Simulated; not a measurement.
# Nudged elastic band of CH$_{10}$Si$_{2}$

System: CH$_{10}$Si$_{2}$.
Method: RKS PBE0-D4/def2-SVP.

Figures and captions count atoms from 1; the log counts them from 0 in places.

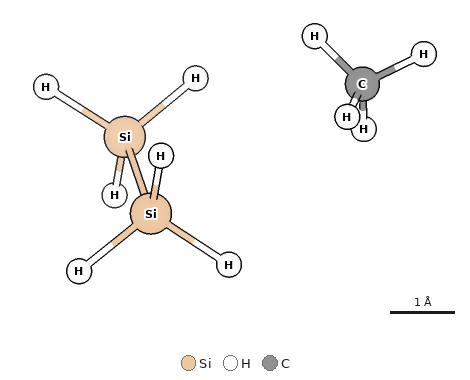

Figure 1. The input geometry (ball-and-stick view, seen at a tilt).

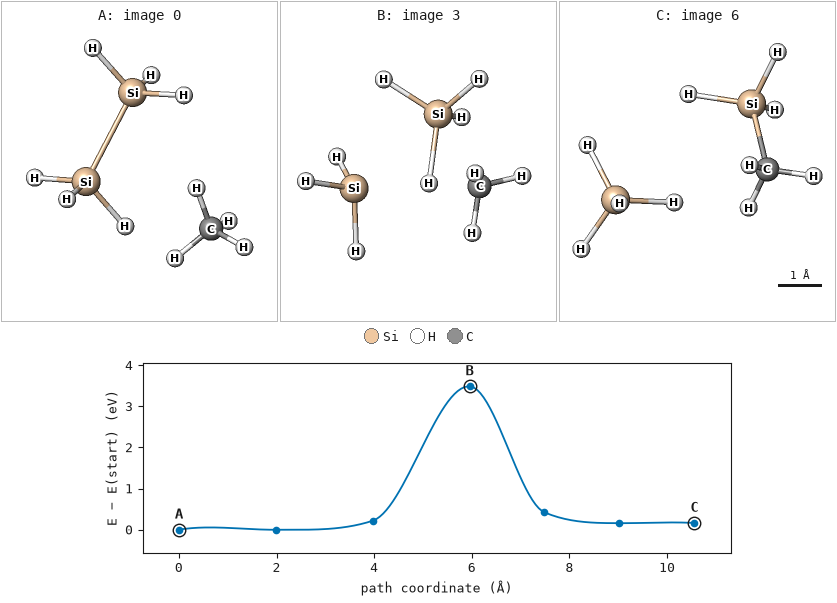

Figure 2. Images of the last band (counted from 0; ball-and-stick, seen at a tilt) above the energy along the path; the line is a cubic interpolation that uses the forces. The highest image is number 3, 3.487 eV above the start and 3.325 eV above the end (the climbing image); the end lies 0.162 eV above the start. The path is 10.56 Å long. The band converged in 24 iterations. The end points carry forces over 0.1 eV/Å, so they aren't fully relaxed minima and the barriers are approximate.

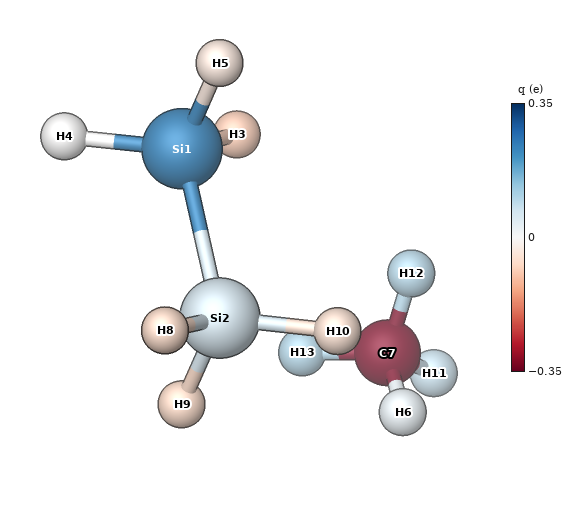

Figure 3. Mulliken charges, as the colour of each atom (ball-and-stick view, seen at a tilt; atoms are numbered from 1 in the order of the input). By element: Si +0.06 to +0.23, H −0.10 to +0.12 and C −0.33 e.

The input and output of the run follow.

Input file
```yaml
crystal:
  periodic: [false, false, false]
  atoms:
    - {symbol: Si, position_ang: [0.569483, 1.100630, 1.672046]}
    - {symbol: Si, position_ang: [1.423098, -0.805415, 0.619564]}
    - {symbol: H, position_ang: [-0.630006, 1.606564, 0.953287]}
    - {symbol: H, position_ang: [0.184382, 0.781644, 3.073324]}
    - {symbol: H, position_ang: [1.597932, 2.175486, 1.696236]}
    - {symbol: H, position_ang: [-0.835988, -0.936897, -2.178961]}
    - {symbol: C, position_ang: [-1.597735, -0.236583, -1.837409]}
    - {symbol: H, position_ang: [2.625657, -1.289486, 1.350304]}
    - {symbol: H, position_ang: [0.407789, -1.892025, 0.604811]}
    - {symbol: H, position_ang: [1.812805, -0.495144, -0.781818]}
    - {symbol: H, position_ang: [-2.414203, -0.207791, -2.558513]}
    - {symbol: H, position_ang: [-1.162182, 0.757942, -1.743114]}
    - {symbol: H, position_ang: [-1.980932, -0.559025, -0.869558]}
basis:
  gaussian: {orbitals: def2-SVP}
hamiltonian: {xc: pbe0, dispersion: d4}
neb:
  images: 5
  climbing: true
  max_iterations: 40
  initial_path: idpp
  final_atoms:
    - {symbol: Si, position_ang: [-0.857687, 1.310819, 0.708688]}
    - {symbol: Si, position_ang: [1.813662, -1.677655, 0.142155]}
    - {symbol: H, position_ang: [-1.218903, 2.734589, 0.947747]}
    - {symbol: H, position_ang: [-1.474492, 0.485401, 1.781745]}
    - {symbol: H, position_ang: [0.622077, 1.187732, 0.822961]}
    - {symbol: H, position_ang: [0.434526, -1.838508, 0.670367]}
    - {symbol: C, position_ang: [-1.441562, 0.756237, -0.978987]}
    - {symbol: H, position_ang: [2.660947, -1.003802, 1.156654]}
    - {symbol: H, position_ang: [2.377206, -3.016981, -0.166159]}
    - {symbol: H, position_ang: [1.772881, -0.863694, -1.099084]}
    - {symbol: H, position_ang: [-1.188940, -0.291836, -1.152587]}
    - {symbol: H, position_ang: [-0.974685, 1.353150, -1.765665]}
    - {symbol: H, position_ang: [-2.524930, 0.864449, -1.067634]}
```

Launched with:
```bash
dft run in.yaml --threads 4 --pin off --events-out ev --progress --plain --max-ram 9574MiB
```

The program's output
```
Functional definition: PBE0
  name "PBE0"
  cite "Adamo & Barone, J. Chem. Phys. 110, 6158 (1999) doi:10.1063/1.478522"
  cite "Perdew, Burke & Ernzerhof, Phys. Rev. Lett. 77, 3865 (1996) doi:10.1103/PhysRevLett.77.3865"
  parent pbe
  parameter a = 0.25
  parameter kappa = 0.804
  parameter beta = 0.06672455060314922
  exchange = (1 - a)*pbe_x(kappa = kappa, mu = beta*pi^2/3) + a*exact_x
  correlation = pbe_c(beta = beta)
1067 factors; integrals over basis functions are off by at most 2.9e-4 eV
mean field evaluation 1: about -16937.1526 eV, gradient 3.8e1 eV
mean field evaluation 2: about -16937.0509 eV, gradient 3.8e1 eV
mean field evaluation 4: about -16940.7998 eV, gradient 2.1e-1 eV
mean field evaluation 8: about -16940.8054 eV, gradient 1.9e-3 eV
mean field -16940.80538166 eV, -622.5631148858 hartree, gradient 1.0e-5 eV, S^2 0.000000; 0 other end points of the search recorded, 0 dependent functions left out
the calculation of the forces begins
reference -16940.80541261 eV, -622.5631160232 hartree; 22, 22 occupied and 78, 78 virtual orbitals, 1067 factors
1063 factors; integrals over basis functions are off by at most 1.1e-3 eV
mean field evaluation 16: about -16940.6182 eV, gradient 2.4e0 eV
mean field -16940.63777815 eV, -622.5569555703 hartree, gradient 1.3e-5 eV, S^2 0.000000; 0 other end points of the search recorded, 0 dependent functions left out
[... from here on the field's lines of each further geometry are left out, up to the last ...]
WARN: NEB end point (image 0): max|allowed force component| = 2.685e-1 eV/Å (the criterion of neb.relax_end_points is 1.000e-2). That is over neb.f_tol: it is no minimum, so the barrier can be far off. Relax it first
WARN: NEB end point (image 6): max|allowed force component| = 2.846e-1 eV/Å (the criterion of neb.relax_end_points is 1.000e-2). That is over neb.f_tol: it is no minimum, so the barrier can be far off. Relax it first
NEB iter   1: max|band force component| = 3.104e0 eV/Å  barrier→ = 8.0890 eV  barrier← = 7.9266 eV  Δτ_max = 0.2000 Å  (167 SCF iters)
NEB iter   2: max|band force component| = 3.862e0 eV/Å  barrier→ = 6.8720 eV  barrier← = 6.7096 eV  Δτ_max = 0.2000 Å  (132 SCF iters)
NEB iter   3: max|band force component| = 4.918e0 eV/Å  barrier→ = 5.4596 eV  barrier← = 5.2972 eV  Δτ_max = 0.1002 Å  (125 SCF iters)
NEB iter   4: max|band force component| = 3.598e0 eV/Å  barrier→ = 4.8187 eV  barrier← = 4.6563 eV  Δτ_max = 0.2000 Å  (116 SCF iters)
NEB iter   5: max|band force component| = 3.894e0 eV/Å  barrier→ = 3.6047 eV  barrier← = 3.4423 eV  Δτ_max = 0.1011 Å  (121 SCF iters)
NEB iter   6: max|band force component| = 3.458e0 eV/Å  barrier→ = 3.3091 eV  barrier← = 3.1467 eV  Δτ_max = 0.2000 Å  (114 SCF iters)
NEB iter   7: max|band force component| = 3.238e0 eV/Å  barrier→ = 3.0161 eV  barrier← = 2.8538 eV  Δτ_max = 0.1010 Å  (119 SCF iters)
NEB iter   8: max|band force component| = 1.194e0 eV/Å  barrier→ = 2.5814 eV  barrier← = 2.4191 eV  Δτ_max = 0.2000 Å  (112 SCF iters)
NEB iter   9: max|band force component| = 5.626e-1 eV/Å  barrier→ = 2.1702 eV  barrier← = 2.0078 eV  Δτ_max = 0.2000 Å  (115 SCF iters)
NEB iter  10: max|band force component| = 7.564e-1 eV/Å  barrier→ = 1.7777 eV  barrier← = 1.6153 eV  Δτ_max = 0.1001 Å  (118 SCF iters)
NEB iter  11: max|band force component| = 1.186e0 eV/Å  barrier→ = 1.6335 eV  barrier← = 1.4711 eV  CI = image 3  Δτ_max = 0.2000 Å  (110 SCF iters)
NEB iter  12: max|band force component| = 1.287e0 eV/Å  barrier→ = 2.2672 eV  barrier← = 2.1049 eV  CI = image 3  Δτ_max = 0.2000 Å  (111 SCF iters)
NEB iter  13: max|band force component| = 1.912e0 eV/Å  barrier→ = 2.9304 eV  barrier← = 2.7681 eV  CI = image 3  Δτ_max = 0.1976 Å  (112 SCF iters)
NEB iter  14: max|band force component| = 1.732e0 eV/Å  barrier→ = 3.0761 eV  barrier← = 2.9138 eV  CI = image 3  Δτ_max = 0.2000 Å  (111 SCF iters)
NEB iter  15: max|band force component| = 6.250e-1 eV/Å  barrier→ = 3.5536 eV  barrier← = 3.3912 eV  CI = image 3  Δτ_max = 0.1797 Å  (118 SCF iters)
NEB iter  16: max|band force component| = 5.910e-1 eV/Å  barrier→ = 3.5106 eV  barrier← = 3.3483 eV  CI = image 3  Δτ_max = 0.1663 Å  (112 SCF iters)
NEB iter  17: max|band force component| = 3.311e-1 eV/Å  barrier→ = 3.5353 eV  barrier← = 3.3729 eV  CI = image 3  Δτ_max = 0.0890 Å  (108 SCF iters)
NEB iter  18: max|band force component| = 1.567e-1 eV/Å  barrier→ = 3.5077 eV  barrier← = 3.3453 eV  CI = image 3  Δτ_max = 0.0391 Å  (105 SCF iters)
NEB iter  19: max|band force component| = 1.392e-1 eV/Å  barrier→ = 3.5019 eV  barrier← = 3.3396 eV  CI = image 3  Δτ_max = 0.0306 Å  (106 SCF iters)
NEB iter  20: max|band force component| = 7.518e-2 eV/Å  barrier→ = 3.4983 eV  barrier← = 3.3360 eV  CI = image 3  Δτ_max = 0.0544 Å  (103 SCF iters)
NEB iter  21: max|band force component| = 1.012e-1 eV/Å  barrier→ = 3.4952 eV  barrier← = 3.3328 eV  CI = image 3  Δτ_max = 0.0272 Å  (103 SCF iters)
NEB iter  22: max|band force component| = 1.152e-1 eV/Å  barrier→ = 3.4929 eV  barrier← = 3.3306 eV  CI = image 3  Δτ_max = 0.0272 Å  (105 SCF iters)
NEB iter  23: max|band force component| = 8.449e-2 eV/Å  barrier→ = 3.4908 eV  barrier← = 3.3284 eV  CI = image 3  Δτ_max = 0.0545 Å  (103 SCF iters)
the calculation of the forces begins
reference -16940.63835082 eV, -622.5569766155 hartree; 22, 22 occupied and 78, 78 virtual orbitals, 1063 factors
these checks for a lower state are left out or cut short: stability, starts, cluster_reference, orbital_swaps, neighbouring_geometries, increment
1067 factors; integrals over basis functions are off by at most 9.5e-4 eV
mean field -16937.40811540 eV, -622.4382676533 hartree, gradient 1.6e-6 eV, S^2 0.000000; 0 other end points of the search recorded, 0 dependent functions left out
the calculation of the forces begins
reference -16937.40814540 eV, -622.4382687559 hartree; 22, 22 occupied and 78, 78 virtual orbitals, 1067 factors
NEB iter  24: max|band force component| = 4.955e-2 eV/Å  barrier→ = 3.4869 eV  barrier← = 3.3245 eV  CI = image 3  CI's point: of a kind that is not told: the force calls were inconclusive, a negative curvature could not be distinguished from the path's own, the only one lies far off the path, or fixed occupations may fill a level only in part  Δτ_max = 0.0000 Å  (933 SCF iters)
Total energy: -16937.49335736 eV, -622.4414002378 hartree
Atom 0 at    -0.040869     0.902889     0.783663 Å, force     0.023062     0.008016    -0.008906 eV/Å
Atom 1 at     1.426427    -1.217744    -0.023001 Å, force    -0.023718    -0.024051    -0.004785 eV/Å
Atom 2 at    -0.795138     2.218730     0.761274 Å, force    -0.013039     0.018666     0.021904 eV/Å
Atom 3 at    -0.507285     0.131779     1.965832 Å, force     0.001956    -0.005259     0.005781 eV/Å
Atom 4 at     1.385014     1.389244     0.868597 Å, force    -0.039375     0.001449    -0.018273 eV/Å
Atom 5 at    -0.281300    -0.220862    -0.408198 Å, force     0.026828    -0.020112     0.006592 eV/Å
Atom 6 at    -1.469284     0.368345    -0.787161 Å, force     0.028173     0.002950    -0.029783 eV/Å
Atom 7 at     2.073902    -1.439282     1.313162 Å, force     0.008528     0.004494     0.009264 eV/Å
Atom 8 at     1.007688    -2.567508    -0.544543 Å, force     0.003356    -0.013517     0.003969 eV/Å
Atom 9 at     2.493984    -0.704199    -0.947757 Å, force    -0.003747     0.007655    -0.005670 eV/Å
Atom 10 at    -1.594158    -0.570148    -1.357921 Å, force     0.003178     0.002941     0.003982 eV/Å
Atom 11 at    -1.355613     1.205466    -1.489169 Å, force    -0.005531     0.012004     0.008260 eV/Å
Atom 12 at    -2.343268     0.503190    -0.134579 Å, force    -0.009672     0.004765     0.007664 eV/Å
Dipole moment:    -0.440260     0.163110    -0.151814 e Å
```

The last band as extended XYZ (Å, eV, eV/Å)
```
13
Properties=species:S:1:pos:R:3:forces:R:3 image=0 energy=-16940.98020
Si    0.5695    1.1006    1.6720    0.0169  -0.0501  -0.0295
Si    1.4231   -0.8054    0.6196   -0.0287   0.0452   0.0132
H    -0.6300    1.6066    0.9533   -0.1176   0.0436  -0.0760
H     0.1844    0.7816    3.0733   -0.0353  -0.0371   0.1363
H     1.5979    2.1755    1.6962    0.1051   0.1005  -0.0013
H    -0.8360   -0.9369   -2.1790    0.2076  -0.1912  -0.0917
C    -1.5977   -0.2366   -1.8374    0.0114   0.0014   0.0050
H     2.6257   -1.2895    1.3503    0.1125  -0.0392   0.0748
H     0.4078   -1.8920    0.6048   -0.1054  -0.1012   0.0038
H     1.8128   -0.4951   -0.7818    0.0360   0.0384  -0.1361
H    -2.4142   -0.2078   -2.5585   -0.2207   0.0082  -0.1958
H    -1.1622    0.7579   -1.7431    0.1190   0.2681   0.0288
H    -1.9809   -0.5590   -0.8696   -0.1010  -0.0867   0.2685
13
Properties=species:S:1:pos:R:3:forces:R:3 image=1 energy=-16940.98304
Si    0.5766    0.9339    1.5706   -0.0025   0.0014  -0.0042
Si    1.6520   -0.7949    0.4046    0.0031  -0.0006   0.0070
H    -0.4364    1.6100    0.7054   -0.0013   0.0004   0.0044
H    -0.1103    0.3875    2.7814    0.0032  -0.0012   0.0029
H     1.5845    1.9481    2.0094    0.0018   0.0009   0.0002
H    -1.2857   -0.9344   -1.0638   -0.0047  -0.0057   0.0007
C    -1.7909   -0.1109   -1.5857    0.0062   0.0089  -0.0081
H     2.8173   -1.2875    1.2026    0.0026  -0.0014  -0.0033
H     0.7198   -1.9402    0.1721   -0.0016   0.0009   0.0025
H     2.1490   -0.3018   -0.9166   -0.0032   0.0025  -0.0007
H    -2.3572   -0.5126   -2.4364   -0.0032  -0.0007  -0.0015
H    -1.0430    0.6062   -1.9498    0.0020  -0.0039   0.0004
H    -2.4757    0.3966   -0.8936   -0.0025  -0.0016  -0.0005
13
Properties=species:S:1:pos:R:3:forces:R:3 image=2 energy=-16940.76443
Si    0.4537    0.8698    1.1446    0.1424  -0.0230   0.0769
Si    1.6264   -0.9434    0.1870    0.0365   0.0752   0.0580
H    -0.3190    1.8395    0.3147    0.1488  -0.0888  -0.0904
H    -0.4770    0.2911    2.1632    0.0247   0.0428   0.0525
H     1.5363    1.6504    1.8068    0.0564   0.0550   0.2316
H    -0.7932   -0.3364   -0.7561   -0.1353  -0.0237  -0.0841
C    -1.7321    0.0720   -1.1482   -0.0523  -0.0847  -0.0759
H     2.3944   -1.4826    1.3516    0.0877  -0.0350  -0.0126
H     0.8154   -2.0692   -0.3754   -0.0766   0.1191   0.0372
H     2.5893   -0.4944   -0.8645    0.0044   0.0317  -0.0019
H    -2.1684   -0.6843   -1.8084   -0.1718  -0.0005  -0.1051
H    -1.5148    0.9947   -1.7012   -0.0460  -0.0361  -0.0506
H    -2.4109    0.2927   -0.3138   -0.0188  -0.0318  -0.0356
13
Properties=species:S:1:pos:R:3:forces:R:3 image=3 energy=-16937.49333
Si   -0.0409    0.9029    0.7837    0.0231   0.0080  -0.0089
Si    1.4264   -1.2177   -0.0230   -0.0237  -0.0241  -0.0048
H    -0.7951    2.2187    0.7613   -0.0130   0.0187   0.0219
H    -0.5073    0.1318    1.9658    0.0020  -0.0053   0.0058
H     1.3850    1.3892    0.8686   -0.0394   0.0014  -0.0183
H    -0.2813   -0.2209   -0.4082    0.0268  -0.0201   0.0066
C    -1.4693    0.3683   -0.7872    0.0282   0.0029  -0.0298
H     2.0739   -1.4393    1.3132    0.0085   0.0045   0.0093
H     1.0077   -2.5675   -0.5445    0.0034  -0.0135   0.0040
H     2.4940   -0.7042   -0.9478   -0.0037   0.0077  -0.0057
H    -1.5942   -0.5701   -1.3579    0.0032   0.0029   0.0040
H    -1.3556    1.2055   -1.4892   -0.0055   0.0120   0.0083
H    -2.3433    0.5032   -0.1346   -0.0097   0.0048   0.0077
13
Properties=species:S:1:pos:R:3:forces:R:3 image=4 energy=-16940.55915
Si   -0.3656    1.1740    0.7767   -0.1287   0.0943  -0.0131
Si    1.5153   -1.5895   -0.1824    0.0530  -0.1154  -0.0413
H    -0.7840    2.5403    1.2027   -0.0349   0.1166   0.1506
H    -0.5353    0.2273    1.9237   -0.0235   0.0364  -0.0154
H     1.1062    1.2653    0.4924   -0.1313  -0.0169  -0.1447
H     0.2169   -0.8810   -0.3112    0.1890  -0.2597   0.0311
C    -1.5265    0.7314   -0.6511   -0.0340   0.1215   0.0622
H     1.9743   -1.5955    1.2371   -0.0166  -0.0114  -0.0094
H     1.2746   -2.9784   -0.6607    0.1481  -0.1463  -0.0157
H     2.5241   -0.8985   -1.0365    0.0301  -0.0377  -0.0205
H    -1.4494   -0.2818   -1.0701    0.0863   0.0629   0.1046
H    -1.4064    1.4489   -1.4762   -0.0508   0.0641  -0.0095
H    -2.5441    0.8374   -0.2442   -0.0867   0.0916  -0.0788
13
Properties=species:S:1:pos:R:3:forces:R:3 image=5 energy=-16940.82301
Si   -0.4915    1.3141    0.8399   -0.0035  -0.0043  -0.0037
Si    1.6443   -1.9114   -0.2269    0.0015   0.0009   0.0004
H    -0.6507    2.6934    1.3968    0.0012   0.0019   0.0020
H    -0.7971    0.3312    1.9252   -0.0009   0.0001  -0.0011
H     0.9423    1.1385    0.4463    0.0001  -0.0006  -0.0015
H     0.1596   -1.7524   -0.2468   -0.0013  -0.0038   0.0003
C    -1.6256    1.0613   -0.6369    0.0040   0.0099   0.0107
H     2.1569   -1.6269    1.1448    0.0008   0.0010   0.0005
H     1.9882   -3.3132   -0.6096    0.0039  -0.0034   0.0011
H     2.2585   -0.9648   -1.2035   -0.0005  -0.0007  -0.0013
H    -1.5167    0.0456   -1.0460   -0.0014   0.0013  -0.0018
H    -1.3903    1.7807   -1.4360   -0.0019  -0.0005  -0.0022
H    -2.6777    1.2039   -0.3469   -0.0021  -0.0017  -0.0035
13
Properties=species:S:1:pos:R:3:forces:R:3 image=6 energy=-16940.81783
Si   -0.6230    1.3774    0.8190    0.0034   0.0038   0.0111
Si    1.5302   -1.9447   -0.0267   -0.0036   0.0007   0.0007
H    -0.7498    2.8206    1.1592   -0.0101   0.1418   0.0365
H    -1.3353    0.5874    1.8591   -0.0677  -0.0794   0.1067
H     0.8213    1.0185    0.8735    0.1445  -0.0349   0.0092
H     0.1564   -1.9246    0.5383   -0.1410   0.0026   0.0586
C    -1.3284    1.0352   -0.8787    0.0521   0.0261   0.1217
H     2.4977   -1.4805    0.9977    0.0987   0.0498   0.1055
H     1.8682   -3.3315   -0.4378    0.0346  -0.1397  -0.0426
H     1.5872   -1.0526   -1.2124    0.0069   0.0910  -0.1218
H    -1.2482   -0.0253   -1.1263    0.0195  -0.2846  -0.0696
H    -0.7931    1.6039   -1.6423    0.1410   0.1504  -0.2034
H    -2.3832    1.3161   -0.9224   -0.2783   0.0725  -0.0126
```

Results in brief

```tsv
quantity	value
outcome	converged
highest image above the start	3.487 eV
highest image above the end	3.325 eV
dipole moment (one image of the band)	2.37 D
hardware	4 threads of AMD EPYC, 63 GiB of memory available, shared host
wall time	2.7 min (CPU time 9.8 min)
peak memory	0.54 GiB
```
